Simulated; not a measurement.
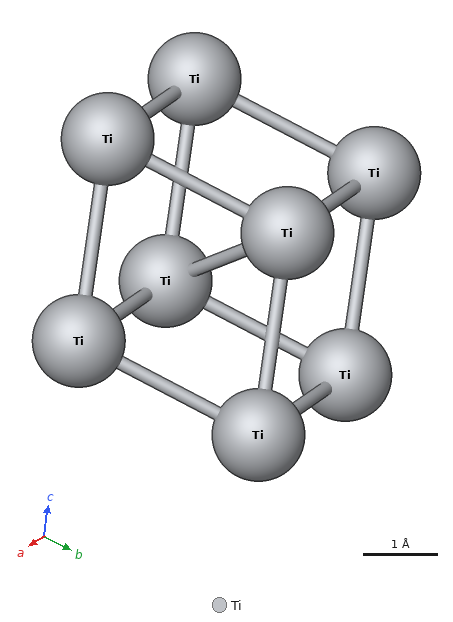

**Figure 1.** The input geometry (ball-and-stick view of the cell of the calculation, seen slightly off an axis). Near neighbours in the crystal (not all of them lie inside the picture): Ti has 8 Ti at 2.76 Å.

Ti: single-point calculation

- system: Ti (1 atom in the cell)
- method: DFT, r2SCAN, plane waves, PAW, no spin polarisation

The structure derives from a Materials Project entry.

The input:
```yaml
crystal:
  lattice:
    - [-1.5929110323, 1.5929110323, 1.5929110323]
    - [1.5929110323, -1.5929110323, 1.5929110323]
    - [1.5929110323, 1.5929110323, -1.5929110323]
  atoms:
    - { symbol: Ti, position: [0.0, 0.0, 0.0] }
kpoints:
  mp_grid: { grid: [18, 18, 18] }
scf:
  occupations: { method: fermi_dirac, width: 0.05 }
  mixing: { preconditioner: ldos }
hamiltonian:
  xc: r2scan
  pseudopotentials: { kind: paw }
output:
  forces: true
  stress: true
  eigenvalues: true
  efg: { contact_densities: true }
  write_density: true
  write_potential: true
  elf: true
  volumetric_format: npy
```

Machine: 1 thread of Arm Neoverse V2, 24 GiB of memory available, shared host.

Launched with:
```bash
dft run input.yaml --threads 1 --pin off --max-ram 2048MiB --backend cpu --events-out ev --progress --plain --runs-dir out
```

Output:
```
Engine: dft, aarch64-unknown-linux-gnu
Pseudopotentials: kind: paw
Pseudopotential: Ti, paw, valence charge 12, recommended cutoff 500 eV (meta_gga), Ti.paw
Functional definition: r2SCAN
  parameter k0 = 0.174
  parameter k1 = 0.065
  parameter a1 = 4.9479
  exchange = r2scan_x(k0 = k0, k1 = k1, a1 = a1)
  correlation = r2scan_c
Crystal: 1 atoms, lattice volume = 16.167 Å³
Basis set: ecut = 500 eV, 381 PW (Γ), exchange–correlation on 96×96×96 points (64 copies of the dense FFT grid, shifted against one another)
Bands: 10, of which v1, the nominal top of the filled ones, is band 6 counted from 1 (5 counted from 0)
Symmetry: 48 space group operations
Space group: Im-3m (ITA 229), of the structure as read, at distance tolerance 2.5e-5 Å
k-points: 195 of 5832
Non-local potential: Ti, projectors of the file, l = 0: 3, l = 1: 2, l = 2: 3, l = 3: 1
PAW form: soft (Blöchl's): semilocal exchange-correlation on the pseudo side does not see the compensation charge
PAW frozen core: Ti, regenerated for the run's functional (the file was generated under x = pbe(κ = 0.804, μ = 0.2195149727645171), c = pbe(β = 0.06672455060314922))
PAW one-centre angular grid: Ti, 590 points (default); XC on 160 Gauss nodes
Initial density: superposition of atomic densities (neutral atoms: chi_scale 0, normalization atom), corrected by the library's trained network
Initial wavefunctions: pseudopotential atomic-orbital guess
Functional: x = r2scan, c = r2scan; τ floored in thin density (d = 2e-4 eV/Å³)
SCF iter   1: F=—  HF=-2504.189121 eV  |F-HF|=—  |Δ(HF+E_count)|=         —  Δρ=1.39e-2  dr2=2.54e-2  dr2_τ=9.09e-3  ethr=1.77e-3  ⟨swp⟩=4.6  Hψ=10630  notcnv=0
SCF iter   2: F=—  HF=-2504.221622 eV  |F-HF|=—  |Δ(HF+E_count)|=   3.25e-2  Δρ=1.02e-2  dr2=1.03e-2  dr2_τ=1.19e-3  ethr=2.12e-4  ⟨swp⟩=2.0  Hψ=5294  notcnv=0
SCF iter   3: F=—  HF=-2504.219178 eV  |F-HF|=—  |Δ(HF+E_count)|=   2.44e-3  Δρ=2.03e-3  dr2=5.00e-4  dr2_τ=1.09e-5  ethr=8.59e-5  ⟨swp⟩=2.2  Hψ=3642  notcnv=0
SCF iter   4: F=—  HF=-2504.219305 eV  |F-HF|=—  |Δ(HF+E_count)|=   1.27e-4  Δρ=5.72e-4  dr2=2.92e-5  dr2_τ=1.62e-6  ethr=4.16e-6  ⟨swp⟩=2.4  Hψ=2976  notcnv=0
SCF iter   5: F=—  HF=-2504.219342 eV  |F-HF|=—  |Δ(HF+E_count)|=   3.70e-5  Δρ=1.35e-4  dr2=1.60e-6  dr2_τ=6.61e-8  ethr=2.44e-7  ⟨swp⟩=2.3  Hψ=2604  notcnv=0
SCF iter   6: F=-2504.219344 eV  HF=-2504.219344 eV  |F-HF|=6.17e-9  |Δ(HF+E_count)|=   1.59e-6  Δρ=1.07e-5  dr2=1.22e-8  dr2_τ=1.42e-9  ethr=8.33e-10  ⟨swp⟩=4.9  Hψ=9957  notcnv=0
SCF 1 converged in 6 iterations: F = -2504.219344 eV  dr2 = 1.22e-8
  greatest PAW one-centre occupation: 1.000 electrons in one spin orbital (limit 2), on the Ti atom at site 0 (counted from 0), in its partial waves of l = 1
SCF converged after 6 iterations
Free energy (F): -2504.219344 eV
Harris-Foulkes:  -2504.219344 eV  (|F-HF|=6.17e-9)
Internal energy: -2504.203529 eV  (E = F + TS)
E sigma→0 (E₀):  -2504.211436 eV
Entropy (-TS):   -0.015815 eV (-15.815 meV/atom)
Fermi energy:    14.287341 eV
--- Per-component energies (eV) ---
  E_band       = -155.169810
  E_kinetic    = 274.614004
  E_local      = -770.608727  (includes V_loc(G=0)·N_el)
  E_nonlocal   = 7.818238
  E_hartree    = 319.146221
  E_xc         = -93.358977
  E_vxc        = -133.531838  (∫ρ·V_xc dr)
  E_paw        = -1057.231011  (= ΣΔE_a)
  E_vpaw       = -180.960412  (= ΣTr[D̂ρ^β])
  E_aug_tail   = 0.000087  (compensation charges beyond the density's cutoff)
  E_vtau       = 9.209206  (kinetic-family band-sum trace: ∫τ·v_τ [+ j·A + Jᵃ·Aᵃ] dr)
  E_ewald      = -1184.329906
  E_core_change = -0.253457  (= ΣΔE_core)
  E_smearing   = -0.015815  (= −TS)
  E_closure    = -0.000000  (closes the sum)
  Σ components = -2504.219344   (vs F -2504.219344, Δ=0.00e0)
--- Forces (eV/Å), atoms counted from 1 ---
  atom   1  Ti    -0.00000000     0.00000000     0.00000000
  max |Σ_I F_I| component: 6.47e-32 eV/Å
--- Stress (GPa, compression-positive) ---
        7.640116      -0.000000      -0.000000
        0.000000       7.640116       0.000000
        0.000000      -0.000000       7.640116
  P = ⅓ Tr σ = 7.6401 GPa (76.401 kbar)
--- PAW observables at the nuclei: V_zz in 10²¹ V/m², potentials from the cell's mean, atoms counted from 1 ---
  atom   1  Ti V_zz =    +0.000000   η = 0.0000   by run symmetry: forbidden
            electrostatic potential = -2531.937884 V   contact ρ = 56728.677111 e/Å³
--- Band table (eV; the first three rows and the last of 195) ---
  k-point 0: bands = ["-44.4875", "-19.1899", "-19.1899", "-19.1899", "7.7876", "15.4959", "15.4959", "15.4959", "17.4377", "17.4377"]
  k-point 1: bands = ["-44.4821", "-19.2176", "-19.1981", "-19.1901", "7.9060", "15.4383", "15.4786", "15.5824", "17.3682", "17.4406"]
  k-point 2: bands = ["-44.4664", "-19.2969", "-19.2216", "-19.1909", "8.2523", "15.2763", "15.4034", "15.8372", "17.2120", "17.4521"]
  k-point 194: bands = ["-44.1816", "-19.7743", "-19.7743", "-19.7743", "11.7513", "11.7513", "18.7749", "18.7749", "18.7749", "23.7043"]
```

File rho_z.tsv:
```
# z_ang	rho[e/angstrom^3]
# format = dft-planar-average/11
# lattice	-1.592911032	1.592911032	1.592911032
# lattice	1.592911032	-1.592911032	1.592911032
# lattice	1.592911032	1.592911032	-1.592911032
# sites	1
# site	22	0.000000000	0.000000000	0.000000000
0.000000	1.563820e0
0.114958	1.525523e0
0.229917	1.413106e0
0.344875	1.236536e0
0.459834	1.017402e0
0.574792	7.879099e-1
0.689751	5.820724e-1
0.804709	4.238401e-1
0.919668	3.199326e-1
1.034626	2.613653e-1
1.149585	2.319675e-1
1.264543	2.182903e-1
1.379501	2.141465e-1
1.494460	2.182903e-1
1.609418	2.319675e-1
1.724377	2.613653e-1
1.839335	3.199326e-1
1.954294	4.238401e-1
2.069252	5.820724e-1
2.184211	7.879099e-1
2.299169	1.017402e0
2.414127	1.236536e0
2.529086	1.413106e0
2.644044	1.525523e0
```

File v_z.tsv:
```
# z_ang	v_es[eV]	v_tot[eV]
# format = dft-planar-average/11
# xc	r2scan
# density_cutoff_ev	2000
# datasets	Ti=:simpson_from_first_knot:soft:shift=0
# lattice	-1.592911032	1.592911032	1.592911032
# lattice	1.592911032	-1.592911032	1.592911032
# lattice	1.592911032	1.592911032	-1.592911032
# sites	1
# site	22	0.000000000	0.000000000	0.000000000
0.000000	1.152067e0	-1.284998e1
0.114958	1.315228e0	-1.266485e1
0.229917	1.802378e0	-1.207775e1
0.344875	2.606651e0	-1.110542e1
0.459834	3.714869e0	-9.729371e0
0.574792	5.096138e0	-7.847034e0
0.689751	6.687378e0	-5.602839e0
0.804709	8.385413e0	-3.266610e0
0.919668	1.005253e1	-1.011655e0
1.034626	1.152358e1	8.385931e-1
1.149585	1.262675e1	2.060948e0
1.264543	1.325111e1	2.795802e0
1.379501	1.343507e1	3.071002e0
1.494460	1.325111e1	2.795802e0
1.609418	1.262675e1	2.060948e0
1.724377	1.152358e1	8.385931e-1
1.839335	1.005253e1	-1.011655e0
1.954294	8.385413e0	-3.266610e0
2.069252	6.687378e0	-5.602839e0
2.184211	5.096138e0	-7.847034e0
2.299169	3.714869e0	-9.729371e0
2.414127	2.606651e0	-1.110542e1
2.529086	1.802378e0	-1.207775e1
2.644044	1.315228e0	-1.266485e1
```

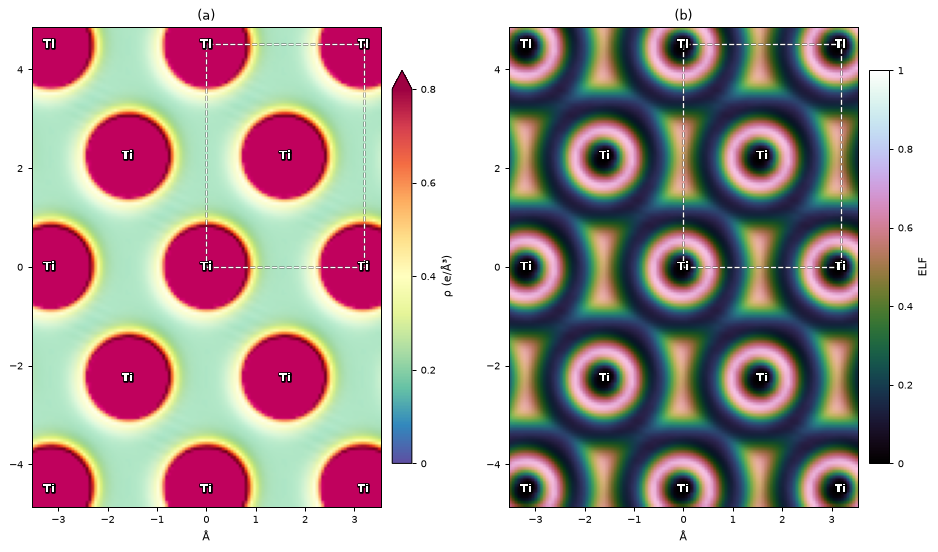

**Figure 2.** (a) valence charge density (pseudo); (b) electron localisation function on the (101̄) plane of the conventional cell. Atoms in the plane: Ti. Ti–Ti (2.76 Å): the density is about 0.2 e/Å³ at the midpoint; the ELF is about 0.15 at the midpoint (no localised pair between them). Away from the nuclei the density in this plane falls to 0.2 e/Å³ at its lowest. The strong features right at Ti lie inside the PAW spheres (semicore, d or f shells) and say nothing about bonding. In a PAW calculation such maps are meaningful between the atoms, not at the nuclei.

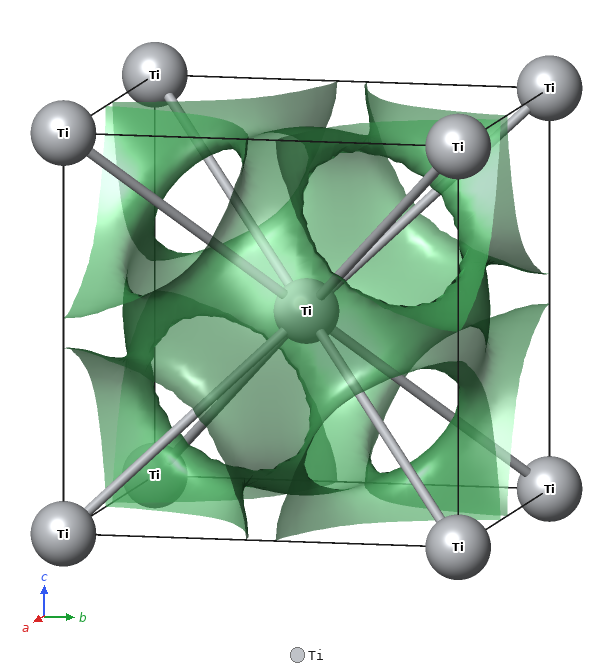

**Figure 3.** Isosurface of the electron localisation function at 0.45 (green), seen slightly off an axis. Core shells and regions of very low density are left out. Sticks mark near contacts. The outline is the cell set on symmetry axes. Profiles from the grid: Ti–Ti (2.76 Å): the ELF is about 0.15 at the midpoint (no shared electron pair).

Summary:

| quantity | value |
| --- | --- |
| outcome | converged |
| space group (tolerance 0.01 Å) | Im-3m (229) |
| electrons treated | 12 |
| free energy | −2504.2193 eV |
| Fermi energy | 14.287 eV |
| pressure | 7.64 GPa |
| largest force (length of the vector) | under 0.001 eV/Å |
| wall time | 5.9 s |
| peak memory | 0.38 GiB |

Remarks:

Settings chosen away from the usual ones: scf.mixing.preconditioner = "ldos". The cell is under a pressure of 7.6 GPa at this level, so it is not at its equilibrium volume.
